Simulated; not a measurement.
**Run report: Si2H6S2, geometry relaxation**

The run: geometry relaxation of Si2H6S2. Method and program: RKS PBE0-D4/def2-TZVP.

The geometry is a transition state displaced along its imaginary mode. The reaction was set up to form S2–H4 and to break Si1–S2 and S3–H4 (atoms counted from 1 in the order of the input); sticks are drawn by distance alone. Figures and captions count atoms from 1; the log counts them from 0 in places.

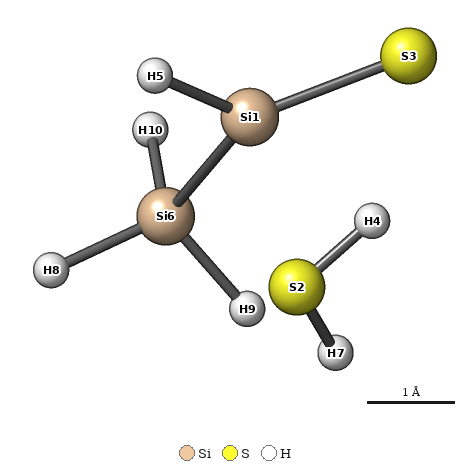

Figure 1. The starting structure (ball-and-stick view, seen at a tilt; atoms are numbered from 1 in the order of the input). Bond lengths as drawn: H–S 1.15 to 1.34 Å, H–Si 1.49 to 1.51 Å, Si–Si 2.36 Å and S–Si 1.96 Å.

## Input
```yaml
crystal:
  periodic: [false, false, false]
  atoms:
    - {symbol: Si, position_ang: [-0.594310, -0.476085, -0.754996]}
    - {symbol: S, position_ang: [1.354385, 0.997972, -1.523099]}
    - {symbol: S, position_ang: [0.188640, -2.143717, -1.414324]}
    - {symbol: H, position_ang: [1.421384, -0.057111, -1.982975]}
    - {symbol: H, position_ang: [-1.577003, 0.375494, -1.526379]}
    - {symbol: Si, position_ang: [-0.700282, 0.079964, 1.535351]}
    - {symbol: H, position_ang: [2.068890, 0.717918, -0.430145]}
    - {symbol: H, position_ang: [-1.148769, 1.479130, 1.787839]}
    - {symbol: H, position_ang: [0.647192, -0.110490, 2.140515]}
    - {symbol: H, position_ang: [-1.660126, -0.863275, 2.168113]}
basis:
  gaussian: {orbitals: def2-TZVP}
hamiltonian: {xc: pbe0, dispersion: d4}
relax: {f_tol: 0.005, max_steps: 200}
```

Launch command:
```bash
dft run in.yaml --threads 4 --pin off --events-out ev --progress --plain --max-ram 9574MiB
```

## Log
```
Functional definition: PBE0
  name "PBE0"
  cite "Adamo & Barone, J. Chem. Phys. 110, 6158 (1999) doi:10.1063/1.478522"
  cite "Perdew, Burke & Ernzerhof, Phys. Rev. Lett. 77, 3865 (1996) doi:10.1103/PhysRevLett.77.3865"
  parent pbe
  parameter a = 0.25
  parameter kappa = 0.804
  parameter beta = 0.06672455060314922
  exchange = (1 - a)*pbe_x(kappa = kappa, mu = beta*pi^2/3) + a*exact_x
  correlation = pbe_c(beta = beta)
1342 factors; their error is unknown
mean field evaluation 1: about -37508.1740 eV, gradient 2.4e1 eV
mean field evaluation 2: about -37507.3983 eV, gradient 3.0e1 eV
mean field evaluation 4: about -37509.9283 eV, gradient 2.3e0 eV
mean field evaluation 8: about -37510.0526 eV, gradient 4.1e-2 eV
mean field -37510.05262898 eV, -1378.4690088882 hartree, gradient 5.1e-5 eV, S^2 0.000000; 0 other end points of the search recorded, 0 dependent functions left out
the calculation of the forces begins
reference -37510.05266269 eV, -1378.4690101270 hartree; 33, 33 occupied and 151, 151 virtual orbitals, 1342 factors
relax step   1: F+E_penalty+E_count = -37510.31754616 eV  Δ(F+E_penalty+E_count) = +0.000e0 eV  max|allowed force component| = 8.282e0 eV/Å  Δτ_max = 0.0000 Å  (27 SCF iters, accepted)
these checks for a lower state are left out or cut short: starts, cluster_reference, orbital_swaps, neighbouring_geometries, increment
1342 factors; their error is unknown
mean field evaluation 16: about -37510.4456 eV, gradient 1.1e1 eV
mean field -37510.81583412 eV, -1378.4970561597 hartree, gradient 1.0e-5 eV, S^2 0.000000; 0 other end points of the search recorded, 0 dependent functions left out
[... from here on the field's lines of each further geometry are left out, up to the last ...]
relax step   2: F+E_penalty+E_count = -37511.07928821 eV  Δ(F+E_penalty+E_count) = -7.617e-1 eV  max|allowed force component| = 1.916e0 eV/Å  Δτ_max = 0.1949 Å  (29 SCF iters, accepted)
relax step   3: F+E_penalty+E_count = -37511.17592230 eV  Δ(F+E_penalty+E_count) = -9.663e-2 eV  max|allowed force component| = 5.326e-1 eV/Å  Δτ_max = 0.2000 Å  (30 SCF iters, accepted)
relax step   4: F+E_penalty+E_count = -37511.10275280 eV  Δ(F+E_penalty+E_count) = +7.317e-2 eV  max|allowed force component| = 6.661e-1 eV/Å  Δτ_max = 0.2000 Å  (30 SCF iters, rejected (line search))
relax step   5: F+E_penalty+E_count = -37511.19648951 eV  Δ(F+E_penalty+E_count) = -2.057e-2 eV  max|allowed force component| = 1.749e-1 eV/Å  Δτ_max = 0.0995 Å  (30 SCF iters, accepted)
relax step   6: F+E_penalty+E_count = -37511.20448312 eV  Δ(F+E_penalty+E_count) = -7.994e-3 eV  max|allowed force component| = 7.006e-2 eV/Å  Δτ_max = 0.1000 Å  (30 SCF iters, accepted)
relax step   7: F+E_penalty+E_count = -37511.20742555 eV  Δ(F+E_penalty+E_count) = -2.942e-3 eV  max|allowed force component| = 1.073e-1 eV/Å  Δτ_max = 0.1500 Å  (30 SCF iters, accepted)
relax step   8: F+E_penalty+E_count = -37511.21024264 eV  Δ(F+E_penalty+E_count) = -2.817e-3 eV  max|allowed force component| = 9.961e-2 eV/Å  Δτ_max = 0.0879 Å  (29 SCF iters, accepted)
relax step   9: F+E_penalty+E_count = -37511.21268335 eV  Δ(F+E_penalty+E_count) = -2.441e-3 eV  max|allowed force component| = 1.984e-2 eV/Å  Δτ_max = 0.0329 Å  (30 SCF iters, accepted)
relax step  10: F+E_penalty+E_count = -37511.21284119 eV  Δ(F+E_penalty+E_count) = -1.578e-4 eV  max|allowed force component| = 1.151e-2 eV/Å  Δτ_max = 0.0093 Å  (30 SCF iters, accepted)
relax step  11: F+E_penalty+E_count = -37511.21289202 eV  Δ(F+E_penalty+E_count) = -5.083e-5 eV  max|allowed force component| = 1.743e-2 eV/Å  Δτ_max = 0.0131 Å  (30 SCF iters, accepted)
relax step  12: F+E_penalty+E_count = -37511.21291836 eV  Δ(F+E_penalty+E_count) = -2.634e-5 eV  max|allowed force component| = 2.023e-2 eV/Å  Δτ_max = 0.0143 Å  (29 SCF iters, accepted)
relax step  13: F+E_penalty+E_count = -37511.21294924 eV  Δ(F+E_penalty+E_count) = -3.088e-5 eV  max|allowed force component| = 5.107e-3 eV/Å  Δτ_max = 0.0035 Å  (23 SCF iters, accepted)
the calculation of the forces begins
reference -37510.95025717 eV, -1378.5019961155 hartree; 33, 33 occupied and 151, 151 virtual orbitals, 1342 factors
relax step  14: F+E_penalty+E_count = -37511.21295947 eV  Δ(F+E_penalty+E_count) = -1.023e-5 eV  max|allowed force component| = 3.764e-3 eV/Å  Δτ_max = 0.0038 Å  (25 SCF iters, accepted)
```

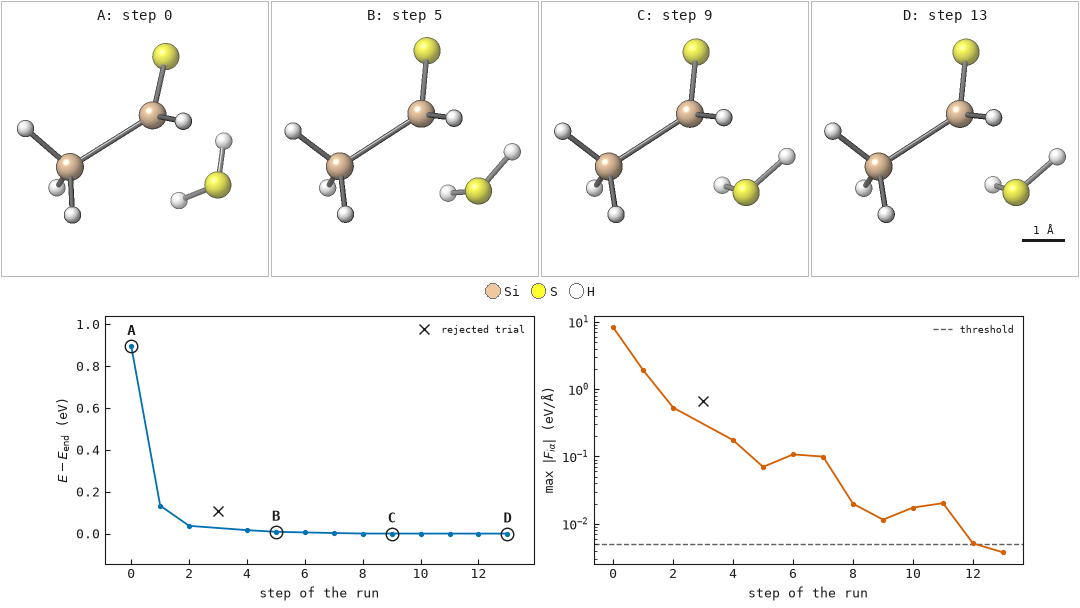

Figure 2. Frames of the relaxation (ball-and-stick view, seen at a tilt) above the curves, on which the letters mark them (the first geometry is step 0 here and step 1 in the log).

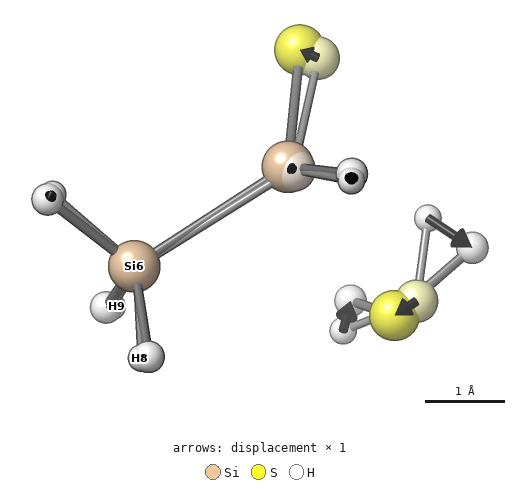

Figure 3. Start (faint) and end (solid) with the displacements as black arrows, at true length (ball-and-stick view, seen at a tilt). The two geometries are laid on each other by the best rigid fit. The energy falls by 0.895 eV in 13 geometry steps. Largest force component: 8.3 eV/Å at the start, 0.0038 eV/Å at the end. The line search rejected the trial step at point 3 (counted from 0) and went back. The largest move after the best rigid fit is that of H4, 0.72 Å. By element the largest moves are H 0.72 Å, S 0.35 Å, Si 0.11 Å. Among the contacts that change: S2–H4 1.153 → 1.346 Å, Si1–H5 1.512 → 1.496 Å, Si1–S3 1.957 → 1.971 Å, Si1–Si6 2.359 → 2.346 Å. Among the angles that change: H4–S2–H7 95.9° → 92.1°, Si1–Si6–H10 107.0° → 109.8°. (Atoms are counted from 1 in the order of the input.)

```
1342 factors; their error is unknown
mean field -37510.95022319 eV, -1378.5019948668 hartree, gradient 1.1e-5 eV, S^2 0.000000; 1 other end points of the search recorded, 0 dependent functions left out
the calculation of the forces begins
reference -37510.95025717 eV, -1378.5019961155 hartree; 33, 33 occupied and 151, 151 virtual orbitals, 1342 factors
Total energy: -37511.21299345 eV, -1378.5116514958 hartree
Atom 0 at    -0.555545    -0.553533    -0.695769 Å, force    -0.001312     0.001016    -0.003764 eV/Å
Atom 1 at     1.294481     1.098302    -1.201247 Å, force    -0.002068    -0.000081     0.001982 eV/Å
Atom 2 at     0.132408    -2.323736    -1.222544 Å, force     0.000529     0.000492     0.000483 eV/Å
Atom 3 at     1.474575     0.515099    -2.400668 Å, force     0.000900    -0.001083    -0.001241 eV/Å
Atom 4 at    -1.476345     0.255043    -1.554103 Å, force     0.001866    -0.000731     0.002104 eV/Å
Atom 5 at    -0.746873     0.080589     1.554872 Å, force     0.000656    -0.000759     0.001539 eV/Å
Atom 6 at     2.202484     0.294153    -0.618974 Å, force    -0.000135     0.000248    -0.000815 eV/Å
Atom 7 at    -1.150803     1.508949     1.690322 Å, force     0.000028     0.000510    -0.000168 eV/Å
Atom 8 at     0.576948    -0.099045     2.212010 Å, force    -0.000346    -0.000163     0.000244 eV/Å
Atom 9 at    -1.751330    -0.776020     2.236001 Å, force    -0.000117     0.000550    -0.000365 eV/Å
Dipole moment:     0.372477     0.911867    -0.013601 e Å
```

## Trajectory as extended XYZ (Å, eV, eV/Å), 14 frames, from step=1 to step=14
```
10
Properties=species:S:1:pos:R:3:forces:R:3 step=1 energy=-37510.31755
Si   -0.5943   -0.4761   -0.7550   -0.4734   0.7167   0.2157
S     1.3544    0.9980   -1.5231   -0.8471   8.2825   3.3091
S     0.1886   -2.1437   -1.4143   -0.0661  -0.6990  -0.0600
H     1.4214   -0.0571   -1.9830    1.0241  -7.7271  -3.4974
H    -1.5770    0.3755   -1.5264    0.1568  -0.2430   0.0755
Si   -0.7003    0.0800    1.5354    0.0199  -0.1116  -0.0831
H     2.0689    0.7179   -0.4301    0.1780  -0.2239   0.0655
H    -1.1488    1.4791    1.7878    0.0128  -0.0286  -0.0592
H     0.6472   -0.1105    2.1405   -0.0150   0.0052  -0.0089
H    -1.6601   -0.8633    2.1681    0.0099   0.0287   0.0428
10
Properties=species:S:1:pos:R:3:forces:R:3 step=2 energy=-37511.07929
Si   -0.6222   -0.4772   -0.7435    0.1027  -0.1100  -0.0935
S     1.3112    1.0635   -1.4579   -0.5408   1.9162   1.1525
S     0.0947   -2.2159   -1.3705   -0.1799   0.0942   0.1139
H     1.5688   -0.0101   -2.1015    0.5756  -1.7655  -1.1611
H    -1.5908    0.3493   -1.5358    0.0605  -0.0664   0.0333
Si   -0.7021    0.0697    1.5381   -0.0396  -0.0209  -0.0292
H     2.1021    0.7193   -0.4270    0.0047  -0.0543  -0.0169
H    -1.1449    1.4737    1.7702    0.0113  -0.0072  -0.0117
H     0.6467   -0.1130    2.1409   -0.0023  -0.0045  -0.0251
H    -1.6635   -0.8594    2.1869    0.0076   0.0184   0.0377
10
Properties=species:S:1:pos:R:3:forces:R:3 step=3 energy=-37511.17592
Si   -0.6119   -0.5067   -0.7410   -0.0056  -0.0983   0.0455
S     1.3034    1.1016   -1.3464   -0.1743   0.4443   0.5326
S     0.0508   -2.2748   -1.3239   -0.0347   0.1066   0.0421
H     1.5815    0.1490   -2.2220    0.2502  -0.4316  -0.4298
H    -1.5898    0.2982   -1.5381    0.0921   0.0240  -0.0346
Si   -0.7104    0.0772    1.5282   -0.0162  -0.0346  -0.0374
H     2.1449    0.6009   -0.4145   -0.1289  -0.0195  -0.1721
H    -1.1507    1.4852    1.7390    0.0078   0.0006  -0.0107
H     0.6462   -0.0901    2.1170    0.0039  -0.0041   0.0188
H    -1.6642   -0.8407    2.2017    0.0056   0.0127   0.0456
10
Properties=species:S:1:pos:R:3:forces:R:3 step=4 energy=-37511.10275 accepted=F
Si   -0.6156   -0.5246   -0.7039   -0.0334   0.2077  -0.6661
S     1.2177    1.0922   -1.4289    0.3601   0.0033   0.4647
S     0.0506   -2.2777   -1.2977   -0.0278  -0.2016   0.0822
H     1.6969    0.1957   -2.3109   -0.1413  -0.0508  -0.0205
H    -1.4186    0.3780   -1.6040   -0.2800  -0.2842   0.2962
Si   -0.7300    0.0381    1.5654    0.0047   0.1926   0.1646
H     1.9920    0.5866   -0.4460    0.1005   0.1642  -0.1342
H    -1.1382    1.4617    1.7375   -0.0013  -0.0005   0.0104
H     0.6224   -0.1271    2.1660    0.0289  -0.0082  -0.0597
H    -1.6772   -0.8230    2.3224   -0.0105  -0.0226  -0.1374
10
Properties=species:S:1:pos:R:3:forces:R:3 step=5 energy=-37511.19649
Si   -0.6210   -0.5233   -0.7310    0.0596  -0.0189  -0.0559
S     1.2742    1.0980   -1.3209    0.1191  -0.0974   0.1121
S     0.0363   -2.2914   -1.3053   -0.0175  -0.0019   0.0312
H     1.6282    0.2159   -2.2788   -0.0115   0.0649   0.0572
H    -1.5649    0.2974   -1.5511    0.0278   0.0099   0.0005
Si   -0.7167    0.0731    1.5331   -0.0208  -0.0033   0.0079
H     2.1402    0.5654   -0.4266   -0.1651   0.0436  -0.1749
H    -1.1497    1.4855    1.7302    0.0038   0.0013  -0.0065
H     0.6409   -0.0897    2.1218    0.0052  -0.0055   0.0038
H    -1.6675   -0.8312    2.2285   -0.0006   0.0072   0.0247
10
Properties=species:S:1:pos:R:3:forces:R:3 step=6 energy=-37511.20448
Si   -0.5973   -0.5276   -0.7339   -0.0261  -0.0509   0.0460
S     1.2593    1.0989   -1.2713    0.0570  -0.0540  -0.0378
S     0.0524   -2.3106   -1.2696    0.0084   0.0192  -0.0124
H     1.5880    0.3020   -2.3101   -0.0064   0.0701   0.0597
H    -1.5342    0.2914   -1.5637    0.0262  -0.0005  -0.0144
Si   -0.7216    0.0724    1.5291   -0.0204   0.0023   0.0049
H     2.1422    0.4918   -0.4541   -0.0524  -0.0069  -0.0549
H    -1.1431    1.4902    1.7099    0.0041   0.0140   0.0071
H     0.6332   -0.0952    2.1236    0.0076   0.0034   0.0091
H    -1.6791   -0.8135    2.2399    0.0019   0.0034  -0.0073
10
Properties=species:S:1:pos:R:3:forces:R:3 step=7 energy=-37511.20743
Si   -0.5901   -0.5629   -0.7105    0.0989   0.0734  -0.1073
S     1.2622    1.0990   -1.2112    0.0387  -0.0001   0.0270
S     0.1112   -2.3152   -1.2776   -0.0247  -0.0238   0.0616
H     1.5132    0.4259   -2.3492    0.0035   0.0032  -0.0107
H    -1.4878    0.2593   -1.5777   -0.0628  -0.0028   0.0365
Si   -0.7300    0.0866    1.5392   -0.0310  -0.0556   0.0634
H     2.1538    0.3640   -0.5206   -0.0077   0.0116  -0.0278
H    -1.1354    1.5123    1.7005    0.0055  -0.0107  -0.0392
H     0.6124   -0.0916    2.1615   -0.0138   0.0024  -0.0221
H    -1.7095   -0.7776    2.2457   -0.0066   0.0022   0.0188
10
Properties=species:S:1:pos:R:3:forces:R:3 step=8 energy=-37511.21024
Si   -0.5595   -0.5390   -0.7060   -0.0996  -0.0425   0.0654
S     1.2911    1.1007   -1.2174   -0.0191   0.0194  -0.0023
S     0.1117   -2.3209   -1.2119    0.0326  -0.0168  -0.0368
H     1.5084    0.4801   -2.3916   -0.0044  -0.0014  -0.0059
H    -1.4973    0.2583   -1.5583    0.0533   0.0128  -0.0095
Si   -0.7515    0.0741    1.5517    0.0530   0.0335  -0.0522
H     2.2025    0.3369   -0.5886   -0.0079  -0.0178   0.0081
H    -1.1497    1.5030    1.6948   -0.0051   0.0071   0.0258
H     0.5869   -0.1091    2.1774   -0.0040   0.0079   0.0335
H    -1.7426   -0.7844    2.2499    0.0013  -0.0023  -0.0260
10
Properties=species:S:1:pos:R:3:forces:R:3 step=9 energy=-37511.21268
Si   -0.5655   -0.5508   -0.7029    0.0198  -0.0085  -0.0054
S     1.2871    1.0997   -1.2022   -0.0005   0.0010   0.0005
S     0.1277   -2.3208   -1.2264   -0.0115   0.0134   0.0043
H     1.4845    0.4926   -2.3869    0.0042   0.0021  -0.0059
H    -1.4802    0.2584   -1.5673   -0.0045  -0.0054   0.0137
Si   -0.7439    0.0808    1.5499   -0.0054   0.0005  -0.0006
H     2.1870    0.3080   -0.5914    0.0043  -0.0014  -0.0015
H    -1.1472    1.5083    1.6950   -0.0042  -0.0003  -0.0031
H     0.5884   -0.0965    2.1911   -0.0020  -0.0033  -0.0018
H    -1.7379   -0.7799    2.2409   -0.0002   0.0016  -0.0002
10
Properties=species:S:1:pos:R:3:forces:R:3 step=10 energy=-37511.21284
Si   -0.5624   -0.5515   -0.7007    0.0012   0.0030   0.0063
S     1.2897    1.0992   -1.2032    0.0001  -0.0008   0.0002
S     0.1265   -2.3215   -1.2255    0.0038  -0.0115  -0.0020
H     1.4873    0.4997   -2.3919   -0.0021   0.0015  -0.0010
H    -1.4818    0.2555   -1.5606   -0.0057   0.0075  -0.0024
Si   -0.7461    0.0807    1.5513    0.0076   0.0018  -0.0031
H     2.1927    0.3061   -0.5985    0.0005  -0.0003  -0.0002
H    -1.1490    1.5086    1.6940   -0.0028  -0.0011  -0.0017
H     0.5851   -0.0980    2.1940   -0.0011  -0.0004   0.0059
H    -1.7419   -0.7789    2.2411   -0.0015   0.0002  -0.0020
10
Properties=species:S:1:pos:R:3:forces:R:3 step=11 energy=-37511.21289
Si   -0.5602   -0.5527   -0.6990    0.0081  -0.0118   0.0060
S     1.2922    1.0987   -1.1999    0.0117  -0.0174  -0.0088
S     0.1291   -2.3234   -1.2235   -0.0028   0.0064   0.0014
H     1.4813    0.5091   -2.3956   -0.0026   0.0077   0.0128
H    -1.4801    0.2545   -1.5583   -0.0028   0.0069  -0.0046
Si   -0.7469    0.0810    1.5523    0.0063  -0.0008  -0.0016
H     2.1984    0.2988   -0.6077   -0.0136   0.0093  -0.0070
H    -1.1504    1.5092    1.6923   -0.0012  -0.0011  -0.0016
H     0.5820   -0.0980    2.1995   -0.0015   0.0007   0.0046
H    -1.7454   -0.7773    2.2397   -0.0016   0.0000  -0.0010
10
Properties=species:S:1:pos:R:3:forces:R:3 step=12 energy=-37511.21292
Si   -0.5563   -0.5536   -0.6965    0.0068  -0.0191  -0.0012
S     1.2950    1.0979   -1.1992   -0.0124   0.0107   0.0079
S     0.1316   -2.3254   -1.2206   -0.0062   0.0202   0.0031
H     1.4777    0.5204   -2.4004   -0.0003  -0.0075  -0.0128
H    -1.4772    0.2546   -1.5542   -0.0015   0.0016  -0.0057
Si   -0.7470    0.0811    1.5539    0.0036  -0.0002   0.0013
H     2.1996    0.2896   -0.6186    0.0110  -0.0062   0.0063
H    -1.1525    1.5091    1.6901    0.0013  -0.0003  -0.0003
H     0.5783   -0.0974    2.2084   -0.0012   0.0016   0.0021
H    -1.7491   -0.7764    2.2371   -0.0012  -0.0008  -0.0007
10
Properties=species:S:1:pos:R:3:forces:R:3 step=13 energy=-37511.21295
Si   -0.5569   -0.5535   -0.6967    0.0051  -0.0042   0.0037
S     1.2945    1.0976   -1.1992   -0.0037   0.0038   0.0004
S     0.1314   -2.3242   -1.2215   -0.0010   0.0015  -0.0012
H     1.4762    0.5173   -2.3997   -0.0001  -0.0020  -0.0035
H    -1.4770    0.2549   -1.5552   -0.0013   0.0025  -0.0026
Si   -0.7469    0.0809    1.5541    0.0008   0.0000   0.0008
H     2.2016    0.2920   -0.6180    0.0014  -0.0019   0.0020
H    -1.1521    1.5089    1.6901    0.0006   0.0000   0.0000
H     0.5783   -0.0975    2.2088   -0.0009   0.0006   0.0006
H    -1.7492   -0.7767    2.2372   -0.0010  -0.0002  -0.0002
10
Properties=species:S:1:pos:R:3:forces:R:3 step=14 energy=-37511.21296
Si   -0.5555   -0.5535   -0.6958   -0.0013   0.0010  -0.0038
S     1.2945    1.0983   -1.2012   -0.0021  -0.0001   0.0020
S     0.1324   -2.3237   -1.2225    0.0005   0.0005   0.0005
H     1.4746    0.5151   -2.4007    0.0009  -0.0011  -0.0012
H    -1.4763    0.2550   -1.5541    0.0019  -0.0007   0.0021
Si   -0.7469    0.0806    1.5549    0.0007  -0.0008   0.0015
H     2.2025    0.2942   -0.6190   -0.0001   0.0002  -0.0008
H    -1.1508    1.5089    1.6903    0.0000   0.0005  -0.0002
H     0.5769   -0.0990    2.2120   -0.0003  -0.0002   0.0002
H    -1.7513   -0.7760    2.2360   -0.0001   0.0006  -0.0004
```

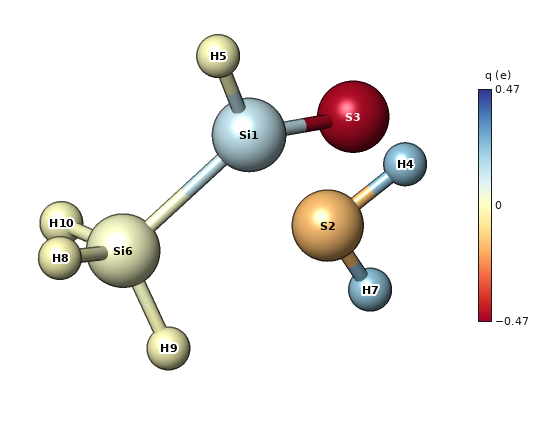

Figure 4. Mulliken charges, as the colour of each atom (ball-and-stick view, seen at a tilt; atoms are numbered from 1 in the order of the input). By element: Si +0.02 to +0.14, S −0.45 to −0.15 and H −0.01 to +0.23 e.

## Key numbers

```tsv
quantity	value
outcome	converged
total energy	−37511.2130 eV
mean-field energy	−37510.9503 eV
dispersion energy	−0.2627 eV
SCF solution under orbital rotations	stable
largest force (length of the vector) at the end	0.004 eV/Å
dipole moment	4.73 D
hardware	4 threads of Arm Neoverse V2, 23 GiB of memory available, shared host
wall time	35 s (CPU time 2.2 min)
peak memory	0.55 GiB
```
